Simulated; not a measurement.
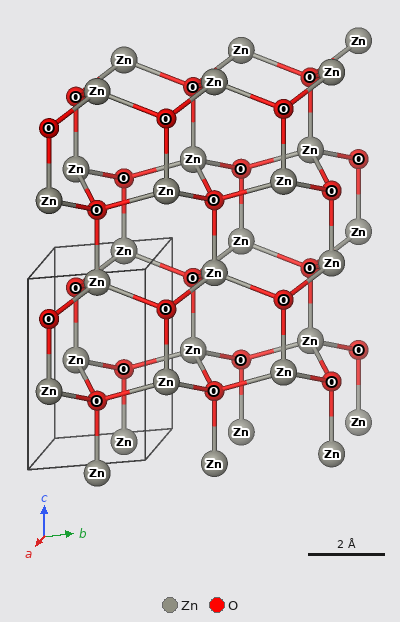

Figure 1. The input geometry (ball-and-stick view of the cell of the calculation, repeated 2 × 3 × 2, seen slightly off an axis). An atom can appear more than once, as a periodic image. Near neighbours in the periodic cell (some may lie outside the picture): Zn has 4 O at 1.97 to 1.98 Å; O has 4 Zn at 1.97 to 1.98 Å.

Single-point calculation of ZnO

ZnO (P6₃mc, 4 atoms in the cell), computed with DFT r2SCAN, scalar-relativistic, plane waves, PAW, no spin polarisation.

The structure was made by swapping elements on the sites of another compound; it need not be a known phase. It belongs to a series of runs on one base structure; here: band edges sought over the zone.

## Input
```yaml
crystal:
  lattice:
    - [3.2354261648, 0.0, 0.0]
    - [-1.6177130824, 2.8019612508, 0.0]
    - [0.0, 0.0, 5.2111972823]
  atoms:
    - { symbol: Zn, position: [0.3333333333, 0.6666666667, 0.003484223] }
    - { symbol: Zn, position: [0.6666666667, 0.3333333333, 0.503484223] }
    - { symbol: O, position: [0.3333333333, 0.6666666667, 0.382945777] }
    - { symbol: O, position: [0.6666666667, 0.3333333333, 0.882945777] }
basis:
  ecutwfc: 500
kpoints:
  mp_grid: { grid: [12, 12, 6] }
  band_path: { path: [VBM, CBM], npoints: 2 }
hamiltonian:
  xc: r2scan
scf:
  occupations: { method: gaussian, width: 0.02 }
output:
  forces: true
  stress: true
  eigenvalues: true
checkpoint:
  read: start.run
  write: ck
  compress: false
  write_wavefunctions: false
  write_every: 100000
```

Command:
```bash
dft run input.yaml --threads 1 --pin off --max-ram 2560MiB --backend cpu --events-out ev --progress --plain --runs-dir out
```

## Log
```
Engine: dft, x86_64-unknown-linux-gnu
Pseudopotentials: kind: paw
Pseudopotential: Zn, paw, valence charge 12, recommended cutoff 500 eV (meta_gga), Zn.paw
Pseudopotential: O, paw, valence charge 6, recommended cutoff 500 eV (meta_gga), O.paw
Functional definition: r2SCAN
  parameter k0 = 0.174
  parameter k1 = 0.065
  parameter a1 = 4.9479
  exchange = r2scan_x(k0 = k0, k1 = k1, a1 = a1)
  correlation = r2scan_c
Crystal: 4 atoms, lattice volume = 47.242 Å³
Basis set: ecut = 500 eV, 1165 PW (Γ), exchange–correlation on 96×96×160 points (64 copies of the dense FFT grid, shifted against one another)
Bands: 22, of which v1, the nominal top of the filled ones, is band 18 counted from 1 (17 counted from 0)
Symmetry: 12 space group operations
Space group: P63mc (ITA 186), of the structure as read, at distance tolerance 3.6e-5 Å
k-points: 76 of 864 (time reversal used)
Non-local potential: Zn, projectors of the file, l = 0: 2, l = 1: 2, l = 2: 3, l = 3: 1
Non-local potential: O, projectors of the file, l = 0: 2, l = 1: 2, l = 2: 1
PAW form: soft (Blöchl's): semilocal exchange-correlation on the pseudo side does not see the compensation charge
PAW frozen core: Zn, regenerated for the run's functional (the file was generated under x = pbe(κ = 0.804, μ = 0.2195149727645171), c = pbe(β = 0.06672455060314922))
PAW frozen core: O, regenerated for the run's functional (the file was generated under x = pbe(κ = 0.804, μ = 0.2195149727645171), c = pbe(β = 0.06672455060314922))
PAW one-centre angular grid: Zn, 590 points (default); XC on 261 of its mesh's 2673 points in the sphere
PAW one-centre angular grid: O, 302 points (default); XC on 160 Gauss nodes
Initial density: read from a saved state, or passed on in memory by an earlier SCF of this step, an earlier step, the calling program or the single point that the run made first
Stability of the state it starts from, as read at its close in the unpolarized treatment: not read negative (Ritz values of 1 − χ₀K, real part plus size of imaginary part, from 1.0 to 1.1, by its mixing steps under the symmetry group of the SCF that read it)
Initial wavefunctions: pseudopotential atomic-orbital guess
Functional: x = r2scan, c = r2scan; τ floored in thin density (d = 2e-4 eV/Å³)
iter 1 solved again at ethr=1.63e-7 eV; its pass at ethr=3.10e-3 eV (dr2=5.87e-5 eV) is discarded
SCF iter   1: F=—  HF=-7789.852942 eV  |F-HF|=—  |Δ(HF+E_count)|=         —  Δρ=5.98e-7  dr2=1.46e-10  dr2_τ=1.51e-11  ethr=1.63e-7  ⟨swp⟩=3.0  Hψ=12207  notcnv=0
eigensolver tolerance schedule: the retry pair's looser diagonalisation over-reported the residual by 402519.84 of it (diagonalisation noise at an unbounded share of the residual, at the tolerance the schedule requests for it); recorded, not acted on — ethr = c·dr2/N_el stays at c = 1.0e-1
preconditioner: auto → Resta (q_TF=auto, 2.607 Å⁻¹)  ε∞=6.8  [insulator: Δε(μ)=1.238 eV  Ē_g=13.504 eV  σ=0.020 eV  W_gap=1.00  n_scr=22 (ndim 8)  ℏωp=32.4 eV  f_vac=0.035  D(μ)=0.00/eV (n_scr^D=0)  ε∞_Penn≈6.8]
SCF iter   2: F=-7789.852942 eV  HF=-7789.852942 eV  |F-HF|=5.28e-11  |Δ(HF+E_count)|=   3.36e-9  Δρ=4.66e-7  dr2=7.31e-11  dr2_τ=1.14e-11  ethr=1.00e-12  ⟨swp⟩=5.4  Hψ=6898  notcnv=0
SCF 1 converged in 2 iterations: F = -7789.852942 eV  dr2 = 7.31e-11
  greatest PAW one-centre occupation: 0.987 electrons in one spin orbital (limit 2), on the Zn atom at site 1 (counted from 0), in its partial waves of l = 2
NSCF: frozen V_eff on 28 k-points
NSCF: frozen V_eff on 28 k-points
NSCF: frozen V_eff on 2 k-points
NSCF: frozen V_eff on 3 k-points
NSCF: frozen V_eff on 3 k-points
NSCF: frozen V_eff on 3 k-points
NSCF: frozen V_eff on 3 k-points
NSCF: frozen V_eff on 3 k-points
NSCF: frozen V_eff on 3 k-points
SCF converged after 2 iterations
Free energy (F): -7789.852942 eV
Harris-Foulkes:  -7789.852942 eV  (|F-HF|=5.28e-11)
Internal energy: -7789.852942 eV  (E = F + TS)
E sigma→0 (E₀):  -7789.852942 eV
Fermi energy:    7.586124 eV
--- Per-component energies (eV) ---
  E_band       = 49.613211
  E_kinetic    = 612.809883
  E_local      = -4006.071354  (includes V_loc(G=0)·N_el)
  E_nonlocal   = 1342.598662
  E_hartree    = 1653.234402
  E_xc         = -392.760478
  E_vxc        = -315.762383  (∫ρ·V_xc dr)
  E_paw        = -4029.068692  (= ΣΔE_a)
  E_vpaw       = -909.579176  (= ΣTr[D̂ρ^β])
  E_aug_tail   = 0.001863  (compensation charges beyond the density's cutoff)
  E_vtau       = 19.147107  (kinetic-family band-sum trace: ∫τ·v_τ [+ j·A + Jᵃ·Aᵃ] dr)
  E_ewald      = -2970.168109
  E_core_change = -0.429119  (= ΣΔE_core)
  E_smearing   = -0.000000  (= −TS)
  E_closure    = -0.000000  (closes the sum)
  Σ components = -7789.852942   (vs F -7789.852942, Δ=0.00e0)
--- Forces (eV/Å), atoms counted from 1 ---
  atom   1  Zn     0.00000000     0.00000000    -0.00685548
  atom   2  Zn     0.00000000    -0.00000000    -0.00685548
  atom   3  O      0.00000000    -0.00000000     0.00672743
  atom   4  O      0.00000000     0.00000000     0.00672743
  max |Σ_I F_I| component: 2.56e-4 eV/Å
--- Stress (GPa, compression-positive) ---
       -0.051421      -0.000000       0.000000
        0.000000      -0.051421       0.000000
        0.000000       0.000000       0.057375
  P = ⅓ Tr σ = -0.0152 GPa (-0.152 kbar)
--- Band table (eV; the first three rows and the last of 76) ---
  k-point 0: bands = ["-12.1587", "-11.4592", "1.1135", "1.1135", "1.1665", "1.2368", "1.3212", "1.3212", "2.3795", "2.3795", "2.5876", "2.5876", "2.8612", "6.1501", "6.1501", "6.8729", "6.9671", "6.9671", "8.2050", "12.8558", "15.8004", "20.7352"]
  k-point 1: bands = ["-12.1140", "-11.5085", "1.1166", "1.1180", "1.1214", "1.1214", "1.3005", "1.3005", "2.3984", "2.3984", "2.5794", "2.5794", "3.1792", "6.2061", "6.2061", "6.3720", "6.9138", "6.9138", "8.7975", "12.5826", "16.0437", "20.7361"]
  k-point 2: bands = ["-11.9905", "-11.6410", "0.9610", "1.0101", "1.1473", "1.1473", "1.2498", "1.2498", "2.4466", "2.4466", "2.5521", "2.5521", "3.8867", "5.5623", "6.3583", "6.3583", "6.7671", "6.7671", "9.8294", "11.8737", "16.7256", "19.2803"]
  k-point 75: bands = ["-11.3257", "-11.3257", "1.1358", "1.1358", "1.3425", "1.3425", "1.9223", "1.9223", "2.3857", "2.3857", "2.9025", "2.9025", "3.2167", "3.2167", "4.2280", "4.2280", "5.6777", "5.6777", "15.4936", "15.4936", "15.7005", "15.7005"]
```

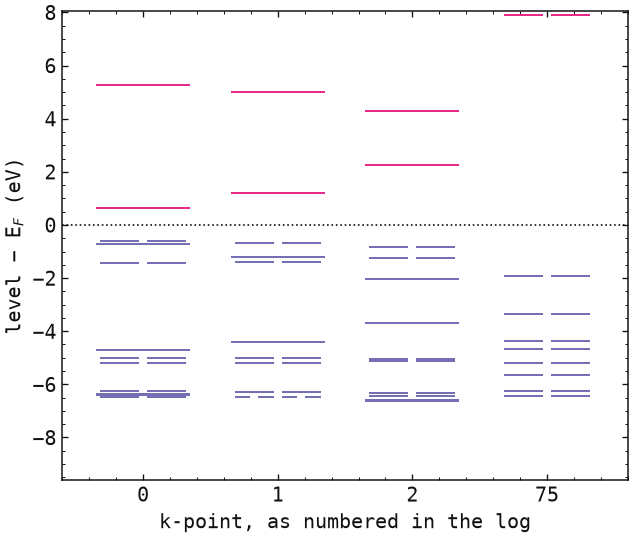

Figure 2. Kohn–Sham levels near the Fermi level (dotted) at the few k-points that the log prints; levels within 0.02 eV of each other stand side by side. Among these points the highest filled and lowest empty levels are 1.24 eV apart, which is the gap on the mesh.

## Summary

| quantity | value |
| --- | --- |
| outcome | converged |
| space group (tolerance 0.01 Å) | P6₃mc (186) |
| electrons treated | 36 |
| free energy | −7789.8529 eV |
| Fermi energy | 7.586 eV |
| gap on the k-point mesh | 1.24 eV |
| gap on the band path | 1.24 eV |
| pressure | −0.02 GPa |
| largest force (length of the vector) | 0.007 eV/Å |
| hardware | 1 thread of Intel Xeon @ 2.70GHz, 189 GiB of memory available, shared host |
| wall time | 20 s |
| peak memory | 0.51 GiB |
